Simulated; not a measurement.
## Trilayer T-MgI2: surface electronic structure

Wanted: the bands by layer, the work function or ionisation potential, and valence spectra of trilayer T-MgI2.

Main program and level: unnamed code; DFT, PBEsol, plane-wave PAW, default files, scalar-relativistic, in the first sound run; inputs show where later runs differ.

The database entry behind the starting cell has ideal inner coordinates that were not refined, so it need not match the best structure at ambient conditions.

## 1. The starting structure

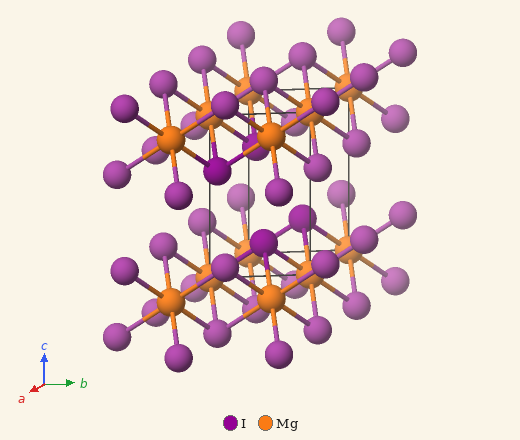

The cell as given, slightly off an axis (iodine purple, magnesium orange). 2×1×1 cells are drawn. Some periodic images of atoms are drawn too.

## 2. The crystal that the slab is cut from

The crystal itself, as given and without relaxation, is the reference for what the surface changes.

Contents of input.yaml:

```yaml
crystal:
  lattice:
    - [4.14, 0.0, 0.0]
    - [-2.07, 3.5853451717, 0.0]
    - [0.0, 0.0, 6.88]
  atoms:
    - { symbol: I, position: [0.6666666667, 0.3333333333, 0.75] }
    - { symbol: I, position: [0.3333333333, 0.6666666667, 0.25] }
    - { symbol: Mg, position: [0.0, 0.0, 0.0] }
kpoints:
  mp_grid: { grid: [12, 12, 4] }
scf:
  occupations: { method: fermi_dirac, width: 0.02 }
  n_extra_bands: 12
hamiltonian:
  xc: pbesol
  pseudopotentials: { kind: paw }
output:
  forces: true
  stress: true
  efg: { contact_densities: true }
  dos:
    projected: true
    de: 0.05
    e_range: [-30, 12]
    nscf_kmesh: { grid: [12, 12, 6] }
```

Run with:

```console
dft run input.yaml --threads 4 --pin off --max-ram 12288MiB --backend cpu --events-out ev --progress --plain --runs-dir out
```

Numbers of over 12 decimals in the logs are rounded to 6 here.

Output:

```text
scf.n_extra_bands = 12 over 22 filled bands (N_el = 44.0): the run solves 34 bands
I: output.efg is read without spin–orbit coupling, which moves field gradients at and beside such atoms by some per cent and up to a factor of two; PAW files take it under magnetization.noncollinear and magnetization.spin_orbit
Engine: dft, x86_64-unknown-linux-gnu
Pseudopotentials: kind: paw
Pseudopotential: I, paw, valence charge 17, recommended cutoff 420 eV (normal), I.paw
Pseudopotential: Mg, paw, valence charge 10, recommended cutoff 420 eV (normal), Mg.paw
Functional definition: PBEsol
  exchange = pbesol_x
  correlation = pbesol_c
Crystal: 3 atoms, lattice volume = 102.122 Å³
Basis set: ecut = 420 eV, 1979 PW (Γ), exchange–correlation on 60×60×96 points (8 copies of the dense FFT grid, shifted against one another)
Bands: 34, of which v1, the nominal top of the filled ones, is band 22 counted from 1 (21 counted from 0)
Symmetry: 12 space group operations
Space group: P-3m1 (ITA 164), of the structure as read, at distance tolerance 4.7e-5 Å
k-points: 69 of 576
Non-local potential: I, projectors of the file, l = 0: 2, l = 1: 2, l = 2: 2, l = 3: 2
Non-local potential: Mg, projectors of the file, l = 0: 3, l = 1: 2, l = 2: 1
PAW form: soft (Blöchl's): semilocal exchange-correlation on the pseudo side does not see the compensation charge
PAW frozen core: I, regenerated for the run's functional, and the local potential with it (the file was generated under x = pbe(κ = 0.804, μ = 0.219515), c = pbe(β = 0.066725))
PAW frozen core: Mg, regenerated for the run's functional, and the local potential with it (the file was generated under x = pbe(κ = 0.804, μ = 0.219515), c = pbe(β = 0.066725))
PAW one-centre angular grid: I, 590 points (default); XC on 64 Gauss nodes
PAW one-centre angular grid: Mg, 110 points (default); XC on 64 Gauss nodes
Initial density: superposition of atomic densities (neutral atoms: chi_scale 0, normalization atom), corrected by the library's trained network
Initial wavefunctions: pseudopotential atomic-orbital guess
Functional: x = pbesol(κ = 0.804, μ = 0.123457), c = pbesol(β = 0.046)
SCF iter   1: F=—  HF=-16779.811233 eV  |F-HF|=—  |Δ(HF+E_count)|=         —  Δρ=1.96e-3  dr2=2.63e-3  ethr=1.77e-3  ⟨swp⟩=7.7  Hψ=12588  notcnv=0  defer=98
preconditioner: auto → Resta (q_TF=auto, 2.371 Å⁻¹)  ε∞=2.3  [insulator: Δε(μ)=3.421 eV  Ē_g=12.673 eV  σ=0.020 eV  W_gap=1.00  n_scr=22 (ndim 8)  ℏωp=14.7 eV  f_vac=0.077  D(μ)=0.00/eV (n_scr^D=0)  ε∞_Penn≈2.3]
SCF iter   2: F=—  HF=-16779.809489 eV  |F-HF|=—  |Δ(HF+E_count)|=   1.74e-3  Δρ=1.13e-3  dr2=1.31e-3  ethr=5.97e-6  ⟨swp⟩=2.1  Hψ=4056  notcnv=0  defer=368
SCF iter   3: F=—  HF=-16779.809808 eV  |F-HF|=—  |Δ(HF+E_count)|=   3.19e-4  Δρ=5.94e-4  dr2=8.56e-4  ethr=2.98e-6  ⟨swp⟩=2.0  Hψ=3877  notcnv=0  defer=368
SCF iter   4: F=—  HF=-16779.809437 eV  |F-HF|=—  |Δ(HF+E_count)|=   3.71e-4  Δρ=2.09e-4  dr2=7.27e-5  ethr=1.95e-6  ⟨swp⟩=3.0  Hψ=3528  notcnv=0  defer=368
SCF iter   5: F=—  HF=-16779.809405 eV  |F-HF|=—  |Δ(HF+E_count)|=   3.15e-5  Δρ=6.27e-5  dr2=5.60e-6  ethr=1.65e-7  ⟨swp⟩=2.0  Hψ=3422  notcnv=0  defer=368
SCF iter   6: F=—  HF=-16779.809404 eV  |F-HF|=—  |Δ(HF+E_count)|=   1.50e-6  Δρ=2.49e-5  dr2=1.40e-6  ethr=1.27e-8  ⟨swp⟩=3.0  Hψ=3284  notcnv=0  defer=368
SCF iter   7: F=-16779.809403 eV  HF=-16779.809403 eV  |F-HF|=7.65e-9  |Δ(HF+E_count)|=   5.35e-7  Δρ=3.22e-6  dr2=2.26e-8  ethr=2.27e-10  ⟨swp⟩=9.7  Hψ=13252  notcnv=0
SCF 1 converged in 7 iterations: F = -16779.809403 eV  dr2 = 2.26e-8
  greatest PAW one-centre occupation: 1.000 electrons in one spin orbital (limit 2), on the Mg atom at site 2 (counted from 0), in its partial waves of l = 0
NSCF: frozen V_eff on 100 k-points
SCF converged after 7 iterations
Free energy (F): -16779.809403 eV
Harris-Foulkes:  -16779.809403 eV  (|F-HF|=7.65e-9)
Internal energy: -16779.809403 eV  (E = F + TS)
E sigma→0 (E₀):  -16779.809403 eV
Fermi energy:    6.585572 eV
--- Per-component energies (eV) ---
  E_band       = -1123.497090
  E_kinetic    = 454.104290
  E_local      = -5736.505916  (includes V_loc(G=0)·N_el)
  E_nonlocal   = -81.246058
  E_hartree    = 2698.468704
  E_xc         = -282.725298
  E_vxc        = -293.700170  (∫ρ·V_xc dr)
  E_paw        = -9755.535521  (= ΣΔE_a)
  E_vpaw       = -863.084062  (= ΣTr[D̂ρ^β])
  E_aug_tail   = 0.000030  (compensation charges beyond the density's cutoff)
  E_ewald      = -4077.252780
  E_core_change = 0.883146  (= ΣΔE_core)
  E_smearing   = -0.000000  (= −TS)
  E_closure    = -0.000000  (closes the sum)
  Σ components = -16779.809403   (vs F -16779.809403, Δ=0.00e0)
--- Forces (eV/Å), atoms counted from 1 ---
  atom   1  I      0.00000000    -0.00000000     0.29458778
  atom   2  I     -0.00000000     0.00000000    -0.29458778
  atom   3  Mg     0.00000000     0.00000000     0.00000000
  max |Σ_I F_I| component: 1.16e-18 eV/Å
--- Stress (GPa, compression-positive) ---
       -0.665776      -0.000000       0.000000
        0.000000      -0.665776       0.000000
        0.000000       0.000000      -1.111508
  P = ⅓ Tr σ = -0.8144 GPa (-8.144 kbar)
--- PAW observables at the nuclei: V_zz in 10²¹ V/m², potentials from the cell's mean, atoms counted from 1 ---
  atom   1  I  V_zz =    -1.667746   η = 0.0000   by run symmetry: allowed
            electrostatic potential = -8886.603892 V   contact ρ = 1601680.093890 e/Å³
  atom   2  I  V_zz =    -1.667746   η = 0.0000   by run symmetry: allowed
            electrostatic potential = -8886.603892 V   contact ρ = 1601680.093890 e/Å³
  atom   3  Mg V_zz =    -0.062155   η = 0.0000   by run symmetry: allowed
            electrostatic potential = -1099.526591 V   contact ρ = 7762.366027 e/Å³
--- Band table (eV; the first three rows and the last of 69) ---
  k-point 0: bands = [... 18 lower, 4.5008, 4.8456, 4.8698, 4.8698, 8.3880, 9.6087, 11.6442, 11.6442, ... 8 higher]
  k-point 1: bands = [... 18 lower, 4.5472, 4.5472, 4.8213, 4.8213, 8.9687, 9.6586, 11.5357, 11.5357, ... 8 higher]
  k-point 2: bands = [... 18 lower, 4.6241, 4.6241, 4.7423, 4.7423, 9.4944, 9.6738, 11.4461, 11.4461, ... 8 higher]
  k-point 68: bands = [... 18 lower, 2.1090, 2.6054, 4.3113, 4.3113, 9.5414, 10.3749, 10.3749, 11.9857, ... 8 higher]
```

Run time: 4.4 s. Hardware: 4 threads of Intel Xeon Platinum 8488C (Sapphire Rapids), shared host; peak memory 0.69 GiB.

In the SCF lines HF is the Harris–Foulkes energy and dr2 the Hartree energy of the density residual, in eV; the loop may stop once dr2 is under the threshold and the program's other checks hold. Hψ counts applications of the Hamiltonian.

Numbers from this step:

```
free energy                                    : -16779.8094 eV
Fermi energy                                   : 6.586 eV
symmetry operations                            : 12
pressure                                       : -0.8144 GPa
gap on the k-mesh                              : 3.436 eV
zero of energy                                 : valence-band maximum
share of occupied states in no projected shell : 0.0146 of the occupied states in the window
```

The DOS has structure finer than the step of the table below, so its rows give means over 1 eV, whole bins alone (the curve runs from -13.6 to 10.5 eV). Peaks (eV: height): total -11.2: 9.73, -3.3: 4.63, -0.6: 8.19, 6.8: 5.47; I 5p -3.3: 3.41, -0.6: 8.06; I 5s -11.2: 9.63; Mg 3s -11.9: 0.228, -3.3: 1.08, 4.3: 1.09; Mg 3p* 6.3: 3.70, 6.8: 5.27, 7.2: 4.66, 8.9: 3.75.

* holds the states left over by the projection beside any projected weight of its own. Table of DOS by E, zero at the valence-band maximum; means over each step; values in states/eV/cell:

```
E (eV)   total     I 5p     I 5s    Mg 3s   Mg 3p*
   -13       0        0        0        0        0
   -12    1.00   0.0100    0.888    0.103   7.6e-4
   -11    3.00   0.0183     2.94   0.0365  0.00464
   -10       0        0        0        0        0
    -9       0        0        0        0        0
    -8       0        0        0        0        0
    -7       0        0        0        0        0
    -6       0        0        0        0        0
    -5       0        0        0        0        0
    -4   0.206    0.156  0.00298   0.0461  0.00115
    -3    2.99     2.47   0.0723    0.403   0.0410
    -2    2.48     2.37   0.0112   0.0310   0.0673
    -1    4.76     4.63   0.0109   0.0237   0.0977
     0    1.57     1.55  0.00141  0.00149   0.0207
     1       0        0        0        0        0
     2       0        0        0        0        0
     3  0.0272  0.00596   4.0e-4   0.0163  0.00457
     4    1.61    0.391   0.0354    0.851    0.336
     5    1.29    0.113   0.0220    0.213    0.944
     6    3.00   0.0863  0.00635   0.0785     2.83
     7    3.74   0.0934  0.00307   0.0529     3.59
     8    1.93   0.0264  0.00145   0.0250     1.88
     9    2.78   0.0213  0.00157   0.0369     2.72
    10    2.47   0.0143   8.9e-4   0.0262     2.43
```

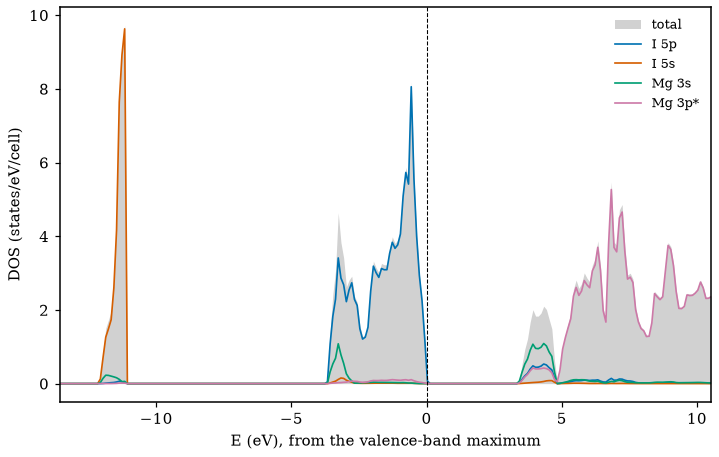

DOS, plotted against E.

Recipe: projected DOS times atomic cross section and asymmetry factor (unpolarised light, 90° from the beam), occupied states only, Fermi edge at 20 K, a Lorentzian width of 0.2 eV growing by 0.05 eV per eV of binding energy, and a resolution of 0.3 eV. Curves are cut 10 eV under the photon energy, above any shell that the free atom's threshold puts out of reach, or at the lower edge of the window: 10.2 eV at 21.2 eV, 13.6 eV at 60 eV, 13.6 eV at 1253.6 eV, 13.6 eV at 1486.7 eV and 13.6 eV at 8047.8 eV. Matrix elements of the solid and inelastic losses aren't modelled, nor non-dipole terms, which matter above 3 keV.

How the area divides among the shells (%):

```
shell  21.2 eV  60 eV  1253.6 eV  1486.7 eV  8047.8 eV
 I 5s      0.0   30.3       31.1       31.3       45.2
 I 5p     99.7   64.1       67.8       67.7       54.4
Mg 3s      0.3    4.7        1.1        1.0        0.4
```

Cross sections used, in Mb an electron:

```
shell  21.2 eV  60 eV  1253.6 eV  1486.7 eV  8047.8 eV
 I 5s        -  0.063     0.0013     9.6e-4     3.8e-5
 I 5p      1.9  0.062     0.0010     7.5e-4     1.8e-5
Mg 3s     0.12  0.058     2.7e-4     1.8e-4     2.0e-6
```

(Continued in part 2 of 4.)

[Logs are printed without paths, hosts, clocks, repeated set-up lines and the standing remarks that a program may print on its own settings, such as how far it seeks lower states.]

[Hosts, paths, dates, database ids (printed as entryN), source tags and the programs' standing remarks are cut or masked in the printed files.]

[Maps of the electrostatic potential energy from the program leave out the sawtooth potential of an applied field or a dipole correction, so their vacuum need not be flat; work functions include it.]
